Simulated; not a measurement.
## Al2O3 (R-3c): Rb_Al, q = −2

Wanted: the geometry of Rb_Al at charge −2 in Al2O3 (R-3c), and the states that it brings. We take a cell of 80 host atoms with 1 Al taken out and 1 Rb put in.

Program: an electronic-structure code. Level of theory: plane-wave PAW DFT, PBEsol; relaxation and single points of a defect supercell at fixed charge in a uniform background. Results are calculated unless marked as measured.

## (1) The starting structure

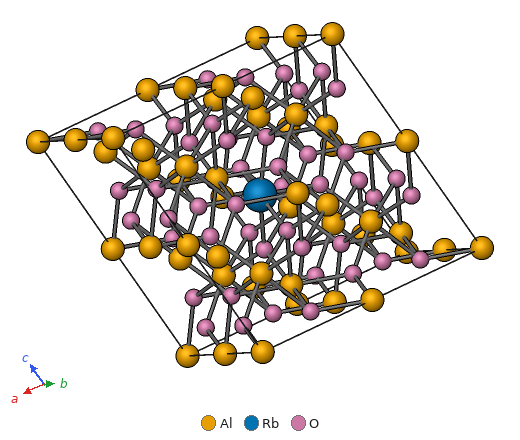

The starting structure, seen slightly off an axis (aluminium orange, rubidium blue, oxygen pink). Bonds to atoms that aren't drawn are left out. Some periodic images of atoms are drawn too.

The cell holds 80 atoms: 31 Al, 1 Rb and 48 O. Its edges and angles: a = 10.278 Å, b = 10.278 Å, c = 10.278 Å, α = 55.3°, β = 55.3°, γ = 55.3°. It derives from Al2O3 (space group R-3c). Nearest the centre at fractional (0.426, 0.426, 0.426): Rb2 at 0.00 Å, O49 at 1.86 Å, O20 at 1.86 Å, O26 at 1.86 Å, O47 at 1.97 Å, O25 at 1.97 Å, O18 at 1.97 Å, Al1 at 2.66 Å. The cell carries charge −2.

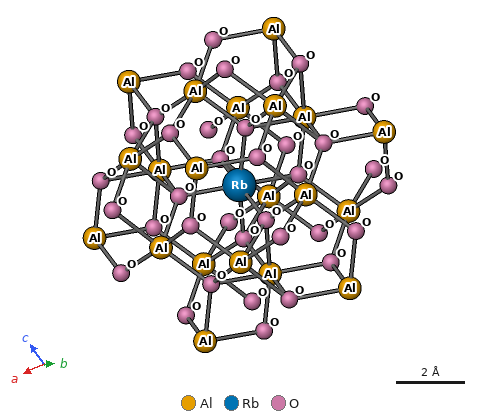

The atoms within 5 Å of the centre.

Known beforehand: the electronic dielectric constant, (3.29, 3.29, 3.26), and the static one, (9.66, 9.66, 11.75), from a response run on this crystal (DFPT, PBEsol) at that run's own cell.

The cell's shortest repeat is 9.5 Å.

## (2) Relaxation, PBEsol

Each atom starts 0.05 Å or so off its site in a random direction: a symmetric start keeps its symmetry, and would miss off-centre moves and Jahn–Teller distortions. Forces are taken at one point at (¼, ¼, ¼). The cell holds 2 electrons more than the neutral one, with a uniform background that keeps it neutral on the whole.

qm2.relax/input.yaml

```yaml
crystal:
  lattice:
    - [4.77330533, 2.75586912, 8.67524507]
    - [-4.77330533, 2.75586912, 8.67524507]
    - [0.0, -5.51173823, 8.67524507]
  atoms:
    - { symbol: Al, position: [0.3239766, 0.3239766, 0.3239766] }
    - { symbol: Rb, position: [0.4260234, 0.4260234, 0.4260234] }
    - { symbol: Al, position: [0.0739766, 0.0739766, 0.0739766] }
    - { symbol: Al, position: [0.1760234, 0.1760234, 0.1760234] }
    - { symbol: O, position: [0.22208415, 0.02791585, 0.375] }
    - { symbol: O, position: [0.47208415, 0.125, 0.27791585] }
    - { symbol: O, position: [0.02791585, 0.375, 0.22208415] }
    - { symbol: O, position: [0.375, 0.22208415, 0.02791585] }
    - { symbol: O, position: [0.125, 0.27791585, 0.47208415] }
    - { symbol: O, position: [0.27791585, 0.47208415, 0.125] }
    - { symbol: Al, position: [0.3239766, 0.3239766, 0.8239766] }
    - { symbol: Al, position: [0.4260234, 0.4260234, 0.9260234] }
    - { symbol: Al, position: [0.0739766, 0.0739766, 0.5739766] }
    - { symbol: Al, position: [0.1760234, 0.1760234, 0.6760234] }
    - { symbol: O, position: [0.22208415, 0.02791585, 0.875] }
    - { symbol: O, position: [0.47208415, 0.125, 0.77791585] }
    - { symbol: O, position: [0.02791585, 0.375, 0.72208415] }
    - { symbol: O, position: [0.375, 0.22208415, 0.52791585] }
    - { symbol: O, position: [0.125, 0.27791585, 0.97208415] }
    - { symbol: O, position: [0.27791585, 0.47208415, 0.625] }
    - { symbol: Al, position: [0.3239766, 0.8239766, 0.3239766] }
    - { symbol: Al, position: [0.4260234, 0.9260234, 0.4260234] }
    - { symbol: Al, position: [0.0739766, 0.5739766, 0.0739766] }
    - { symbol: Al, position: [0.1760234, 0.6760234, 0.1760234] }
    - { symbol: O, position: [0.22208415, 0.52791585, 0.375] }
    - { symbol: O, position: [0.47208415, 0.625, 0.27791585] }
    - { symbol: O, position: [0.02791585, 0.875, 0.22208415] }
    - { symbol: O, position: [0.375, 0.72208415, 0.02791585] }
    - { symbol: O, position: [0.125, 0.77791585, 0.47208415] }
    - { symbol: O, position: [0.27791585, 0.97208415, 0.125] }
    - { symbol: Al, position: [0.3239766, 0.8239766, 0.8239766] }
    - { symbol: Al, position: [0.4260234, 0.9260234, 0.9260234] }
    - { symbol: Al, position: [0.0739766, 0.5739766, 0.5739766] }
    - { symbol: Al, position: [0.1760234, 0.6760234, 0.6760234] }
    - { symbol: O, position: [0.22208415, 0.52791585, 0.875] }
    - { symbol: O, position: [0.47208415, 0.625, 0.77791585] }
    - { symbol: O, position: [0.02791585, 0.875, 0.72208415] }
    - { symbol: O, position: [0.375, 0.72208415, 0.52791585] }
    - { symbol: O, position: [0.125, 0.77791585, 0.97208415] }
    - { symbol: O, position: [0.27791585, 0.97208415, 0.625] }
    - { symbol: Al, position: [0.8239766, 0.3239766, 0.3239766] }
    - { symbol: Al, position: [0.9260234, 0.4260234, 0.4260234] }
    - { symbol: Al, position: [0.5739766, 0.0739766, 0.0739766] }
    - { symbol: Al, position: [0.6760234, 0.1760234, 0.1760234] }
    - { symbol: O, position: [0.72208415, 0.02791585, 0.375] }
    - { symbol: O, position: [0.97208415, 0.125, 0.27791585] }
    - { symbol: O, position: [0.52791585, 0.375, 0.22208415] }
    - { symbol: O, position: [0.875, 0.22208415, 0.02791585] }
    - { symbol: O, position: [0.625, 0.27791585, 0.47208415] }
    - { symbol: O, position: [0.77791585, 0.47208415, 0.125] }
    - { symbol: Al, position: [0.8239766, 0.3239766, 0.8239766] }
    - { symbol: Al, position: [0.9260234, 0.4260234, 0.9260234] }
    - { symbol: Al, position: [0.5739766, 0.0739766, 0.5739766] }
    - { symbol: Al, position: [0.6760234, 0.1760234, 0.6760234] }
    - { symbol: O, position: [0.72208415, 0.02791585, 0.875] }
    - { symbol: O, position: [0.97208415, 0.125, 0.77791585] }
    - { symbol: O, position: [0.52791585, 0.375, 0.72208415] }
    - { symbol: O, position: [0.875, 0.22208415, 0.52791585] }
    - { symbol: O, position: [0.625, 0.27791585, 0.97208415] }
    - { symbol: O, position: [0.77791585, 0.47208415, 0.625] }
    - { symbol: Al, position: [0.8239766, 0.8239766, 0.3239766] }
    - { symbol: Al, position: [0.9260234, 0.9260234, 0.4260234] }
    - { symbol: Al, position: [0.5739766, 0.5739766, 0.0739766] }
    - { symbol: Al, position: [0.6760234, 0.6760234, 0.1760234] }
    - { symbol: O, position: [0.72208415, 0.52791585, 0.375] }
    - { symbol: O, position: [0.97208415, 0.625, 0.27791585] }
    - { symbol: O, position: [0.52791585, 0.875, 0.22208415] }
    - { symbol: O, position: [0.875, 0.72208415, 0.02791585] }
    - { symbol: O, position: [0.625, 0.77791585, 0.47208415] }
    - { symbol: O, position: [0.77791585, 0.97208415, 0.125] }
    - { symbol: Al, position: [0.8239766, 0.8239766, 0.8239766] }
    - { symbol: Al, position: [0.9260234, 0.9260234, 0.9260234] }
    - { symbol: Al, position: [0.5739766, 0.5739766, 0.5739766] }
    - { symbol: Al, position: [0.6760234, 0.6760234, 0.6760234] }
    - { symbol: O, position: [0.72208415, 0.52791585, 0.875] }
    - { symbol: O, position: [0.97208415, 0.625, 0.77791585] }
    - { symbol: O, position: [0.52791585, 0.875, 0.72208415] }
    - { symbol: O, position: [0.875, 0.72208415, 0.52791585] }
    - { symbol: O, position: [0.625, 0.77791585, 0.97208415] }
    - { symbol: O, position: [0.77791585, 0.97208415, 0.625] }
  host:
    repeats: [2, 2, 2]
    atoms:
      - { symbol: Al, position: [0.6479532, 0.6479532, 0.6479532] }
      - { symbol: Al, position: [0.8520468, 0.8520468, 0.8520468] }
      # ... 8 more atoms of the perfect host
total_charge: -2
basis:
  ecutwfc: 420
  xc_grid: 2
hamiltonian:
  xc: pbesol
  pseudopotentials: { kind: paw, paw: { folder: soft_1 }, xc_functional: pbe }
kpoints:
  mp_grid: { grid: [1, 1, 1], shift: [0.25, 0.25, 0.25] }
scf:
  occupations: { method: fixed }
  max_iter: 60
output:
  forces: true
  charged_corrections:
    epsilon: [3.29, 3.29, 3.26]
    static_epsilon: [9.66, 9.66, 11.75]
    defect_position: [0.426023, 0.426023, 0.426023]
relax:
  f_tol: 0.02
  max_steps: 80
  random_displacement: { amplitude: 0.05, seed: 1596 }
checkpoint:
  write: "../qm2.relax.run"
  compress: false
  write_wavefunctions: true
  write_every: 100000
```

Started as:

```sh
$ dft run input.yaml --threads 4 --pin off --max-ram 7536MiB --backend cpu --events-out ev --progress --plain --runs-dir out
```

Numbers of over 12 decimals in the logs are rounded to 6 here.

Log:

```text
[... repeated set-up lines and file paths are left out, and long positions are rounded to six places ...]
Engine: dft, aarch64-unknown-linux-gnu
Pseudopotentials: kind: paw
Pseudopotential: Al, paw, valence charge 3, recommended cutoff 420 eV (normal), soft_1/Al.paw
Pseudopotential: Rb, paw, valence charge 9, recommended cutoff 420 eV (normal), soft_1/Rb.paw
Pseudopotential: O, paw, valence charge 6, recommended cutoff 420 eV (normal), soft_1/O.paw
Functional definition: PBEsol
  exchange = pbesol_x
  correlation = pbesol_c
Crystal: 80 atoms, lattice volume = 684.717 Å³
Basis set: ecut = 420 eV, 13355 PW (Γ), exchange–correlation on 144×144×144 points (8 copies of the dense FFT grid, shifted against one another)
Bands: 276, of which v1, the nominal top of the filled ones, is band 196 counted from 1 (195 counted from 0)
Symmetry: 1 space group operations
k-points: 1
Non-local potential: Al, projectors of the file, l = 0: 2, l = 1: 2, l = 2: 1
Non-local potential: Rb, projectors of the file, l = 0: 3, l = 1: 2, l = 2: 2
Non-local potential: O, projectors of the file, l = 0: 2, l = 1: 2, l = 2: 1
PAW form: soft (Blöchl's): semilocal exchange-correlation on the pseudo side does not see the compensation charge
PAW frozen core: Al, regenerated for the run's functional, and the local potential with it (the file was generated under x = pbe(κ = 0.804, μ = 0.219515), c = pbe(β = 0.066725))
PAW frozen core: Rb, regenerated for the run's functional, and the local potential with it (the file was generated under x = pbe(κ = 0.804, μ = 0.219515), c = pbe(β = 0.066725))
PAW frozen core: O, regenerated for the run's functional, and the local potential with it (the file was generated under x = pbe(κ = 0.804, μ = 0.219515), c = pbe(β = 0.066725))
PAW one-centre angular grid: Al, 110 points (default); XC on 64 Gauss nodes
PAW one-centre angular grid: Rb, 110 points (default); XC on 64 Gauss nodes
PAW one-centre angular grid: O, 110 points (default); XC on 64 Gauss nodes
Initial density: superposition of atomic densities (chi_scale 0.1, normalization cell, long waves kept (reshape's long-wave potential 0.18 eV rms))
Initial wavefunctions: pseudopotential atomic-orbital guess
Functional: x = pbesol(κ = 0.804, μ = 0.123457), c = pbesol(β = 0.046)
SCF iter   1: F=—  HF=-46510.082813 eV  |F-HF|=—  |Δ(HF+E_count)|=         —  Δρ=1.12e-1  dr2=1.06e2  ethr=3.10e-3  ⟨swp⟩=5.0  Hψ=852  notcnv=0  defer=78
preconditioner: auto → Resta (q_TF=auto, 2.486 Å⁻¹)  ε∞=3.4  [insulator: Δε(μ)=6.657 eV  Ē_g=18.217 eV  n_scr=174 (ndim 8)  ℏωp=28.0 eV  f_vac=0.000  ε∞_Penn≈3.4]
SCF iter   2: F=—  HF=-46482.013623 eV  |F-HF|=—  |Δ(HF+E_count)|=    2.81e1  Δρ=4.26e-2  dr2=1.24e1  ethr=3.10e-3  ⟨swp⟩=3.0  Hψ=486  notcnv=0  defer=78
SCF iter   3: F=—  HF=-46478.557218 eV  |F-HF|=—  |Δ(HF+E_count)|=    3.46e0  Δρ=1.85e-2  dr2=2.12e0  ethr=3.10e-3  ⟨swp⟩=2.0  Hψ=298  notcnv=0  defer=77
SCF iter   4: F=—  HF=-46478.034338 eV  |F-HF|=—  |Δ(HF+E_count)|=   5.23e-1  Δρ=3.78e-3  dr2=6.77e-2  ethr=5.40e-4  ⟨swp⟩=3.0  Hψ=491  notcnv=0  defer=78
SCF iter   5: F=—  HF=-46478.035427 eV  |F-HF|=—  |Δ(HF+E_count)|=   1.09e-3  Δρ=1.84e-3  dr2=1.56e-2  ethr=1.73e-5  ⟨swp⟩=3.0  Hψ=483  notcnv=0  defer=78
SCF iter   6: F=—  HF=-46478.032059 eV  |F-HF|=—  |Δ(HF+E_count)|=   3.37e-3  Δρ=4.03e-4  dr2=1.06e-3  ethr=3.97e-6  ⟨swp⟩=2.0  Hψ=371  notcnv=0  defer=78
SCF iter   7: F=—  HF=-46478.032742 eV  |F-HF|=—  |Δ(HF+E_count)|=   6.83e-4  Δρ=1.73e-4  dr2=2.25e-4  ethr=2.71e-7  ⟨swp⟩=2.0  Hψ=472  notcnv=0  defer=78
SCF iter   8: F=—  HF=-46478.032712 eV  |F-HF|=—  |Δ(HF+E_count)|=   3.07e-5  Δρ=6.26e-5  dr2=2.37e-5  ethr=5.74e-8  ⟨swp⟩=2.0  Hψ=399  notcnv=0  defer=78
SCF iter   9: F=-46478.032707 eV  HF=-46478.032707 eV  |F-HF|=6.98e-7  |Δ(HF+E_count)|=   4.18e-6  Δρ=1.78e-5  dr2=2.14e-6  ethr=2.55e-9  ⟨swp⟩=4.0  Hψ=868  notcnv=0
SCF 1 converged in 9 iterations: F = -46478.032707 eV  dr2 = 2.14e-6
  greatest PAW one-centre occupation: 0.984 electrons in one spin orbital (limit 2), on the Rb atom at site 1 (counted from 0), in its partial waves of l = 0
relax step   1: F+E_penalty+E_count = -46478.03270679 eV  Δ(F+E_penalty+E_count) = +0.000e0 eV  max|allowed force component| = 1.095e1 eV/Å  Δτ_max = 0.0000 Å  (9 SCF iters, dr2 threshold 1.00e-5 eV, accepted)
[... the SCF cycles and remarks between the steps are left out from here to the last step ...]
relax step   2: F+E_penalty+E_count = -46488.05975642 eV  Δ(F+E_penalty+E_count) = -1.003e1 eV  max|allowed force component| = 4.881e0 eV/Å  Δτ_max = 0.1983 Å  (6 SCF iters, dr2 threshold 1.00e-4 eV, accepted)
relax step   3: F+E_penalty+E_count = -46492.15868218 eV  Δ(F+E_penalty+E_count) = -4.099e0 eV  max|allowed force component| = 1.808e0 eV/Å  Δτ_max = 0.1949 Å  (6 SCF iters, dr2 threshold 1.00e-4 eV, accepted)
relax step   4: F+E_penalty+E_count = -46492.87398703 eV  Δ(F+E_penalty+E_count) = -7.153e-1 eV  max|allowed force component| = 7.497e-1 eV/Å  Δτ_max = 0.1860 Å  (6 SCF iters, dr2 threshold 1.00e-4 eV, accepted)
relax step   5: F+E_penalty+E_count = -46493.11488133 eV  Δ(F+E_penalty+E_count) = -2.409e-1 eV  max|allowed force component| = 1.124e-1 eV/Å  Δτ_max = 0.1984 Å  (6 SCF iters, dr2 threshold 7.71e-5 eV, accepted)
relax step   6: F+E_penalty+E_count = -46493.12729993 eV  Δ(F+E_penalty+E_count) = -1.242e-2 eV  max|allowed force component| = 3.399e-2 eV/Å  Δτ_max = 0.0149 Å  (5 SCF iters, dr2 threshold 7.90e-7 eV, accepted)
SCF iter   1: F=—  HF=-46493.127381 eV  |F-HF|=—  |Δ(HF+E_count)|=         —  Δρ=1.81e-4  dr2=2.90e-4  ethr=5.07e-7  ⟨swp⟩=4.0  Hψ=539  notcnv=0  defer=78
SCF iter   2: F=—  HF=-46493.127296 eV  |F-HF|=—  |Δ(HF+E_count)|=   8.48e-5  Δρ=8.82e-5  dr2=6.83e-5  ethr=7.39e-8  ⟨swp⟩=2.0  Hψ=431  notcnv=0  defer=74
SCF iter   3: F=—  HF=-46493.127746 eV  |F-HF|=—  |Δ(HF+E_count)|=   4.50e-4  Δρ=3.52e-5  dr2=6.85e-6  ethr=1.74e-8  ⟨swp⟩=2.0  Hψ=355  notcnv=0  defer=74
SCF iter   4: F=—  HF=-46493.127744 eV  |F-HF|=—  |Δ(HF+E_count)|=   1.61e-6  Δρ=9.71e-6  dr2=5.52e-7  ethr=1.75e-9  ⟨swp⟩=2.0  Hψ=360  notcnv=0  defer=74
SCF iter   5: F=-46493.127744 eV  HF=-46493.127744 eV  |F-HF|=1.70e-8  |Δ(HF+E_count)|=   9.54e-8  Δρ=2.29e-6  dr2=3.43e-8  ethr=2.55e-11  ⟨swp⟩=4.0  Hψ=868  notcnv=0
SCF 7 converged in 5 iterations: F = -46493.127744 eV  dr2 = 3.43e-8
relax step   7: F+E_penalty+E_count = -46493.12774400 eV  Δ(F+E_penalty+E_count) = -4.441e-4 eV  max|allowed force component| = 5.058e-3 eV/Å  Δτ_max = 0.0039 Å  (5 SCF iters, accepted)
NSCF: frozen V_eff on 1 k-points
the band table was solved once a step of the walk had ended and its energy, with any forces and stress, was formed, with the checks that follow a solve (1435 applications of the Hamiltonian). They found nothing against the state; [...]
SCF converged after 5 iterations
Free energy (F): -46493.127744 eV
Harris-Foulkes:  -46493.127744 eV  (|F-HF|=1.70e-8)
Internal energy: -46493.127744 eV  (E = F + TS)
E sigma→0 (E₀):  -46493.127744 eV
Fermi energy:    9.293001 eV
--- Per-component energies (eV) ---
  E_band       = 526.748565
  E_kinetic    = 9317.786115
  E_local      = -15940.046468  (includes V_loc(G=0)·N_el)
  E_nonlocal   = 3024.954375
  E_hartree    = 5975.870184
  E_xc         = -4794.911619
  E_vxc        = -5551.906659  (∫ρ·V_xc dr)
  E_paw        = -24306.240452  (= ΣΔE_a)
  E_vpaw       = -2275.814343  (= ΣTr[D̂ρ^β])
  E_aug_tail   = 0.038152  (compensation charges beyond the density's cutoff)
  E_ewald      = -19772.988833
  E_core_change = 2.410802  (= ΣΔE_core)
  E_smearing   = -0.000000  (= −TS)
  E_closure    = 0.000000  (closes the sum)
  E_deformation_potential = -37.799955  (in the stress; not in F)
  Σ components = -46493.127744   (vs F -46493.127744, Δ=0.00e0)
--- Forces (eV/Å), atoms counted from 1 ---
  atom   1  Al    -0.00009135     0.00000365    -0.00092073
  atom   2  Rb    -0.00063665    -0.00081803     0.00505779
  [... 15 atoms left out ...]
  atom  18  O      0.00055414     0.00129753    -0.00058712
  [... 1 atom left out ...]
  atom  20  O      0.00186664     0.00181193     0.00114592
  [... 4 atoms left out ...]
  atom  25  O      0.00129188    -0.00132662    -0.00039570
  atom  26  O      0.00043063    -0.00138408     0.00132772
  [... 20 atoms left out ...]
  atom  47  O     -0.00160459    -0.00006684    -0.00089782
  [... 1 atom left out ...]
  atom  49  O     -0.00180740     0.00018030     0.00086324
  [... 3 atoms left out ...]
  atom  53  Al    -0.00149335     0.00303018     0.00234458
  [... 9 atoms left out ...]
  atom  63  Al    -0.00184093    -0.00328615     0.00250191
  [... 17 atoms left out ...]
  max |Σ_I F_I| component: 4.82e-5 eV/Å
--- Charged-cell corrections in eV (Makov–Payne, q = -2.000 e, ε = [9.660, 9.660, 11.750]) ---
  F (periodic)     = -46493.127744  (uncorrected; the corrections below are reported, never added to it)
  E_corr1          = +0.915199  (monopole, q²α_M/2ε̄L, of the cell on which ε is isotropic)
  F Makov-Payne    = -46492.212545  (F + E_corr1; no measured alignment; for a localised charge, not one spread in a band: unchecked)
  no potential alignment in this run, which stands beside a crystal: run the host's input off dft write-host-input, and read the two finished runs by dft place-levels (neither reads a slab, a wire or a sheet, whose cell leaves a vacuum)
--- Band table (eV) ---
  k-point 0: bands = ["-14.4762", "-11.4404", "-10.9293", "-10.5569", [... 268 left out ...] "20.7106", "20.7901", "20.8003", "20.8017"]
--- Relaxed structure (7 steps of the walk, 7 accepted, 0 SCFs on fresh bases) ---
  F+E_penalty+E_count = -46493.12774400 eV   max|allowed force component| = 5.058e-3 eV/Å
  atoms:
    - { symbol: Al, position: [0.330319, 0.330194, 0.330899] }
    - { symbol: Rb, position: [0.449130, 0.448998, 0.449701] }
    [... 15 atoms left out ...]
    - { symbol: O, position: [0.377595, 0.201982, 0.531889] }
    [... 1 atom left out ...]
    - { symbol: O, position: [0.222972, 0.471571, 0.683221] }
    [... 4 atoms left out ...]
    - { symbol: O, position: [0.202104, 0.531187, 0.378174] }
    - { symbol: O, position: [0.471693, 0.682513, 0.223552] }
    [... 20 atoms left out ...]
    - { symbol: O, position: [0.531311, 0.377468, 0.202689] }
    [... 1 atom left out ...]
    - { symbol: O, position: [0.682643, 0.222848, 0.472273] }
    [... 3 atoms left out ...]
    - { symbol: Al, position: [0.575722, 0.073405, 0.570758] }
    [... 9 atoms left out ...]
    - { symbol: Al, position: [0.570180, 0.575596, 0.074105] }
    [... 17 atoms left out ...]
```

Elapsed: 47 s, on 4 threads of Arm Neoverse V2, shared host; peak memory 1.4 GiB.

The steps of the relaxation:

```tsv
step	energy less that of the first step (eV)	largest force component (eV/Å)
1	0.0000	10.9527
2	-10.0270	4.8808
3	-14.1260	1.8080
4	-14.8413	0.7497
5	-15.0822	0.1124
6	-15.0946	0.0340
7	-15.0950	0.0051
```

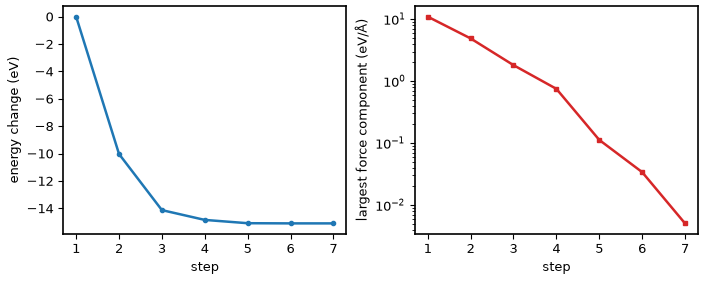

Energy and largest force along the relaxation.

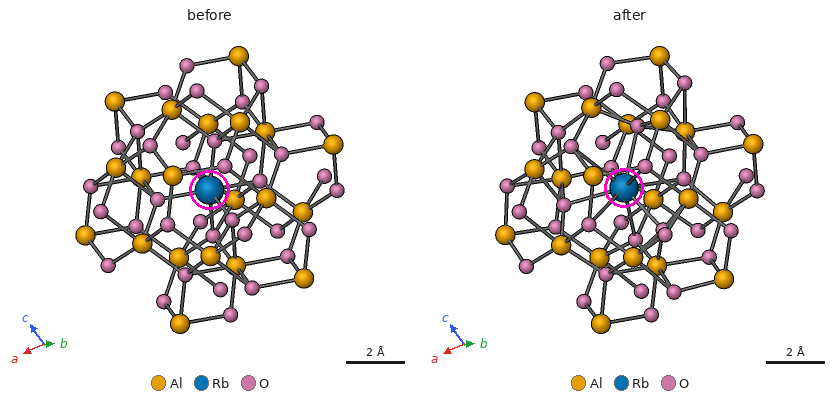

Before and after: the atoms that start within 5 Å of the centre. Rb2, which moves most, is ringed if it is among them.

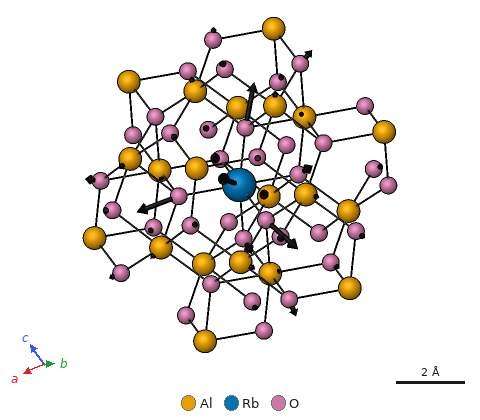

Displacements in the relaxation from the typed sites near the centre, exaggerated, the mean shift taken out; the longest in the cell stands for 0.60 Å.

The atoms that moved most (Å, from the sites as typed, ahead of the random displacement, the mean shift of all atoms taken out):

```tsv
atom	dx	dy	dz	length
Rb2	0.000	0.000	0.596	0.596
O20	-0.260	-0.470	0.015	0.538
O49	0.537	0.010	0.015	0.538
O26	-0.277	0.461	0.015	0.538
O25	-0.112	-0.060	-0.127	0.179
O18	0.108	-0.067	-0.127	0.179
O47	0.004	0.127	-0.127	0.179
Al1	0.000	0.000	0.160	0.160
```

The largest force component ends at 0.0051 eV/Å, within the tolerance of 0.02 eV/Å. The energy fell by 15.10 eV, counted from the randomly displaced start.

Neighbours of Rb2 at the end:

```tsv
atom	distance (Å)
O26	2.212
O49	2.212
O20	2.212
O47	2.584
O18	2.584
O25	2.584
O65	2.865
O38	2.865
O57	2.865
```

(Part 1 of 2 ends here.)

[Logs are printed without paths, hosts, clocks, repeated set-up lines and the standing remarks that a program may print on its own settings, such as how far it seeks lower states.]

[Hosts, paths, dates, database ids (printed as entryN), source tags and the programs' standing remarks are cut or masked in the printed files.]

[A defect's name tells the site on which it was built; relaxed atoms can leave that site.]

[For some hosts the program warned that the k-mesh of the response run may be too coarse for force constants and the static dielectric constant; such warnings are not shown here.]
